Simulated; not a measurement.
# In_Mg (+1) in a 72-atom cell of MgF2 (P4_2/mnm), part 2 of 2

How does the lattice of MgF2 (P4_2/mnm) respond to In_Mg at charge +1, and which states lie at the filling edge? The model is a cell of 72 host atoms with 1 Mg taken out and 1 In put in.

Plane-wave PAW DFT, PBEsol; relaxation and single points of a defect supercell at fixed charge in a uniform background.

So far: The starting structure; Relaxation, PBEsol.

### 3. Single point on the relaxed structure

Level of this step: plane-wave PAW DFT, PBEsol; single point of a charged defect supercell on the structure relaxed with PBEsol; PAW set soft_1.

The relaxed structure is kept and the sampling changed to a 2×2×2 shifted mesh. This run also reports how far each state near the gap is spread.

The sampling is now a 2×2×2 shifted mesh.

Contents of qp1.point/input.yaml:

```yaml
crystal:
  checkpoint: "../qp1.relax.run"
  host: checkpoint
total_charge: 1
basis:
  ecutwfc: 420
  xc_grid: 2
hamiltonian:
  xc: pbesol
  pseudopotentials: { kind: paw, paw: { folder: soft_1 }, xc_functional: pbe }
kpoints:
  mp_grid: { grid: [2, 2, 2], shift: [0.5, 0.5, 0.5] }
scf:
  occupations: { method: fermi_dirac, width: 0.01 }
  max_iter: 60
output:
  forces: true
  eigenvalues: true
  charged_corrections:
    epsilon: [2.03, 2.03, 2.06]
    static_epsilon: [5.73, 5.73, 4.84]
    defect_position: [0.5, 0.5, 0.666667]
  eigenstates: { localisation: true }
  populations: true
  band_densities: [{ bands: [v1, v1] }, { bands: [c1, c1] }]
  write_density: true
  write_potential: true
  volumetric_format: npy
checkpoint:
  read: "../qp1.relax.run"
  write: "../qp1.point.run"
  compress: false
  write_wavefunctions: false
  write_every: 100000
```

Started as:

```bash
$ dft run input.yaml --threads 4 --pin off --max-ram 7536MiB --backend cpu --events-out ev --progress --plain --runs-dir out
```

Numbers of over 12 decimals in the logs are rounded to 6 here.

The log of the run:

```text
[...]
crystal.checkpoint: the structure is that of <dir>, a `relax` run, at its step 4: its result, under pbesol at a charge of 1 e; 72 atoms read, 0 with a starting moment; crystal.structure_sha256 for this input is
[...]
Crystal: 72 atoms, lattice volume = 791.292 Å³
Basis set: ecut = 420 eV, 15483 PW (Γ), exchange–correlation on 128×128×128 points (8 copies of the dense FFT grid, shifted against one another)
Bands: 361, of which v1, the nominal top of the filled ones, is band 289 counted from 1 (288 counted from 0)
Symmetry: 1 space group operations
[...]
k-points: 4 of 8 (time reversal used)
[...]
SCF iter   3: F=-88046.161023 eV  HF=-88046.161023 eV  |F-HF|=9.42e-9  |Δ(HF+E_count)|=   5.10e-7  Δρ=2.19e-6  dr2=1.96e-8  ethr=1.73e-11  ⟨swp⟩=9.8  Hψ=9007  notcnv=0
SCF 1 converged in 3 iterations: F = -88046.161023 eV  dr2 = 1.96e-8
[...]
SCF converged after 3 iterations
Free energy (F): -88046.161023 eV
[...]
Internal energy: -88046.161023 eV  (E = F + TS)
E sigma→0 (E₀):  -88046.161023 eV
Fermi energy:    5.288449 eV
[...]
--- Forces (eV/Å), atoms counted from 1 ---
  atom   1  Mg     0.00733574     0.00836291    -0.00146146
  atom   2  Mg    -0.00028179     0.00075849    -0.00089531
  [... 12 atoms left out ...]
  atom  15  F     -0.00711986    -0.00303277     0.00337537
  [... 12 atoms left out ...]
  atom  28  F     -0.01032680     0.00482085     0.00139975
  [... 5 atoms left out ...]
  atom  34  F     -0.00765413     0.00970354     0.00136623
  atom  35  F     -0.01474982     0.00071750     0.00405384
  [... 12 atoms left out ...]
  atom  48  F      0.00481447    -0.00354000     0.00026350
  [... 5 atoms left out ...]
  atom  54  F      0.00611706    -0.00432727     0.00115025
  [... 1 atom left out ...]
  atom  56  Mg     0.00136295    -0.00650403    -0.00626222
  [... 5 atoms left out ...]
  atom  62  Mg     0.00412677    -0.00251783     0.00400405
  [... 5 atoms left out ...]
  atom  68  In     0.00085834     0.00186478    -0.00803857
  [... 2 atoms left out ...]
  atom  71  F     -0.00110177     0.00409041     0.00233661
  [... 1 atom left out ...]
  max |Σ_I F_I| component: 3.79e-6 eV/Å
[...]
F Makov-Payne    = n/a  (the rows are of the electrons' constant alone; dft place-levels tells what screens the charge)
[...]
--- Band table (eV) ---
[...]
[... further k-points left out ...]
--- Löwdin populations: 72 sites ---
  site symbol       q [e]
     0     Mg      8.3421
     1     Mg      8.3412
  [... 12 atoms left out ...]
    14      F      7.6150
  [... 12 atoms left out ...]
    27      F      7.6179
  [... 5 atoms left out ...]
    33      F      7.6178
    34      F      7.7670
  [... 12 atoms left out ...]
    47      F      7.6180
  [... 5 atoms left out ...]
    53      F      7.6179
  [... 1 atom left out ...]
    55     Mg      8.3288
  [... 5 atoms left out ...]
    61     Mg      8.3289
  [... 5 atoms left out ...]
    67     In     11.6222
  [... 2 atoms left out ...]
    70      F      7.6151
  [... 1 atom left out ...]
  spilling = 0.004182 (of n_electrons = 578.000000)
--- Band densities, each state counted as filled ---
  window                                       electrons  max residual (eV)  cut levels
  bands: [v1, v1]                               2.000000            9.5e-10           0
  bands: [c1, c1]                               2.000000             1.9e-4           0
```

It took 77 s on 4 threads of Arm Neoverse V1, shared host; peak memory 4.9 GiB.

Under PBEsol at a 2×2×2 shifted mesh the largest force component on this structure is 0.02 eV/Å.

From eigenstates.tsv, first k-point; energies on the run's zero. The participation number counts the atoms that a state is spread over, of 72; bands count from 0.

```csv
spin,band,energy (eV),occupation,participation,largest share on,share
both,283,2.093,2.00,25.5,F64,0.05
both,284,2.100,2.00,33.1,F69,0.05
both,285,2.160,2.00,35.2,F17,0.05
both,286,2.174,2.00,23.5,F60,0.07
both,287,2.206,2.00,20.0,F58,0.07
both,288,2.377,2.00,36.0,F4,0.05
both,289,8.199,0.00,6.7,In68,0.33
both,290,10.238,0.00,66.7,In68,0.03
both,291,11.031,0.00,48.6,In68,0.05
both,292,11.132,0.00,55.5,F65,0.04
both,293,11.665,0.00,49.0,F11,0.05
```

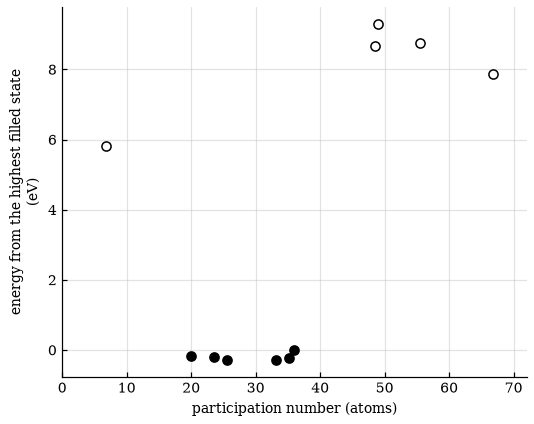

States next to the filling edge at the first k-point: energy against spread. Filled marks are occupied, open marks empty.

Under PBEsol at the first k-point of a 2×2×2 shifted mesh, the highest filled state is spread over 36 of 72 atoms, and the lowest empty one, 5.82 eV above it, is spread over 7 of 72 atoms.

Valence electrons by atom (Löwdin), nearest atoms first, with the excess over far atoms of the same element, which can also hold differences between inequivalent host sites (the log counts sites from 0):

```csv
atom,distance from the centre (Å),electrons,excess
In68,0.01,11.622,-
F15,2.06,7.615,-0.159
F71,2.06,7.615,-0.159
F28,2.07,7.618,-0.156
F34,2.07,7.618,-0.156
F48,2.08,7.618,-0.156
F54,2.08,7.618,-0.156
Mg62,3.13,8.329,-0.013
```

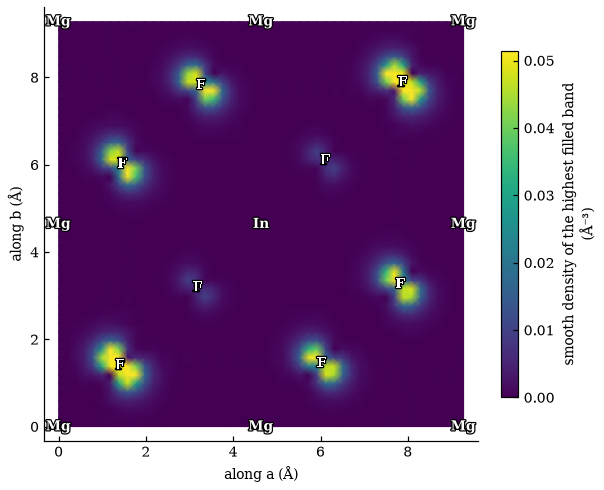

Smooth density of the highest filled band in the ab plane at fractional z = 0.667, through the centre, with atoms of Mg and F and In within 0.45 Å of it.

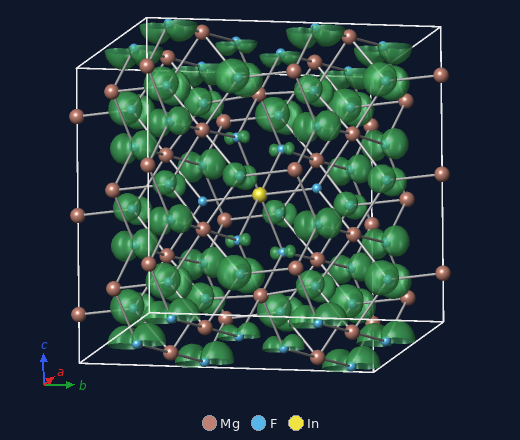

Surface of smooth density of the highest filled band = 0.011 Å⁻³, which holds about 70 % of the integral of its size.

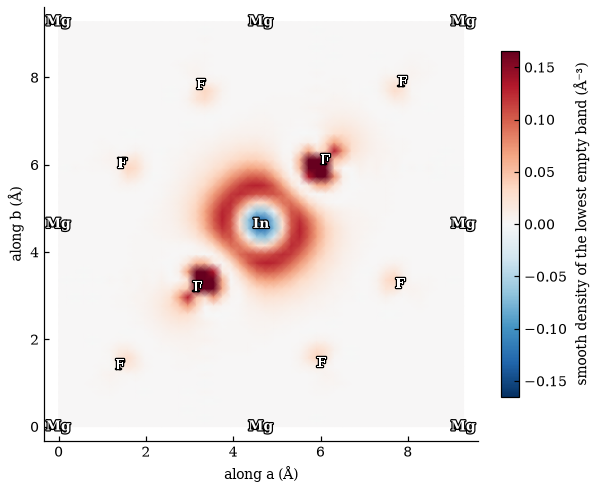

Smooth density of the lowest empty band in the ab plane at fractional z = 0.667, through the centre, with atoms of Mg and F and In within 0.45 Å of it.

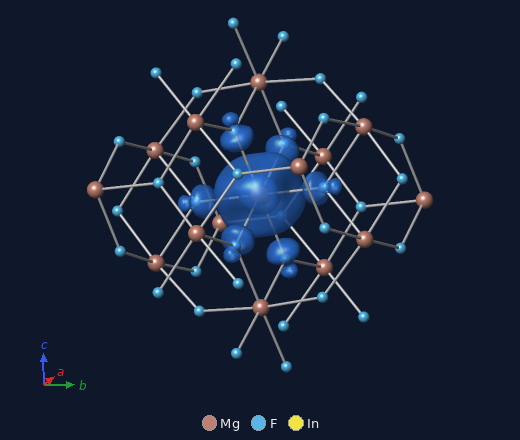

Surfaces of smooth density of the lowest empty band = ±0.061 Å⁻³, which hold about 50 % of the integral of its size. The two colours are the two signs. Atoms within 5.5 Å of the centre are drawn.

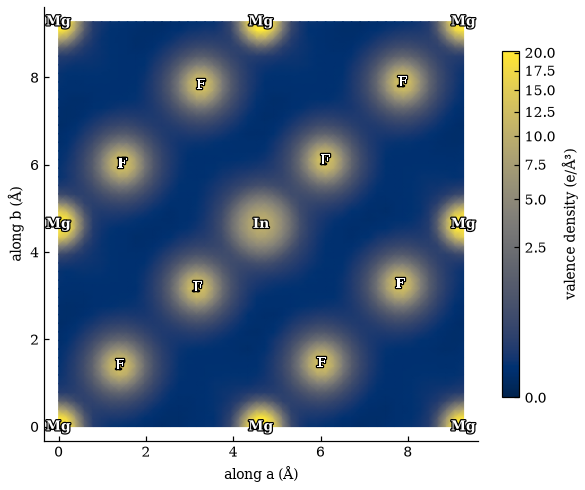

Valence density in the ab plane at fractional z = 0.667, through the centre, with atoms of Mg and F and In within 0.45 Å of it. It is the smooth field of the valence electrons, not physical close to the nuclei. The colour scale is stretched toward low values.

From the caveats of place-levels on the PBEsol run of this state at a 2×2×2 shifted mesh, each cut to its opening words:

- charge +1: its alignment with the host at atomic sites is doubtful: the mean over the far sites moves by +0.0699 eV from their farther parts to their nearer, more than [...]
- charge +1: its displacements don't fall off away from the defect: farther atoms stand 0.02 Å off the host's places

### 4. Outcome

```yaml
charge: +1
total_moment: none, the run has no spin polarisation
energy_gained_in_the_first_finished_relaxation_of_this_state_as_set_up: 1.44 eV, from the randomly displaced start
largest_displacement_from_the_ideal_sites: 0.09 Å
neighbours_of_in68: F 2.06, F 2.06, F 2.07, F 2.07, F 2.08, F 2.08 Å
correction_by_place_levels_image_charge_and_alignment_pbesol: 0.60 eV
move_of_in68_off_its_site: 0.00 Å
highest_filled_state_at_the_first_k_point: spread over 36 of 72 atoms
lowest_empty_state_at_the_first_k_point: 5.82 eV above it, spread over 7 of 72 atoms
```

**Reading.** At charge +1 the cell relaxes by 1.44 eV from its start (a figure that depends in part on that start) in its first finished relaxation; after the last one (PBEsol) atoms stand up to 0.09 Å from the ideal sites; at the first k-point the highest filled state is spread over 36 of 72 atoms and the lowest empty one lies 5.82 eV above it. place-levels (PBEsol) holds charge +1 at 0 μB, and puts (+1/0) at 4.89 eV above the valence top, with a gap of 6.89 eV. The energy fell by 1.438 eV from the randomly displaced start; against the sites as typed, Mg67 ends farthest off, by 0.09 Å, once the mean shift is taken out. Against a neutral run at the same places, place-levels reads the difference in charge as narrow (1.56 Å where it is widest against the cell, wide from 1.59 Å); the carrier so read can be that of either run. What this leaves open: PBEsol makes the gap too small and tends to spread out bound carriers; spin–orbit coupling, which can matter with heavy atoms, is left out.

[Logs are printed without paths, hosts, clocks, repeated set-up lines and the standing remarks that a program may print on its own settings, such as how far it seeks lower states.]

[Hosts, paths, dates, database ids (printed as entryN), source tags and the programs' standing remarks are cut or masked in the printed files.]

[A defect's name tells the site on which it was built; relaxed atoms can leave that site.]

[For some hosts the program warned that the k-mesh of the response run may be too coarse for force constants and the static dielectric constant; such warnings are not shown here.]
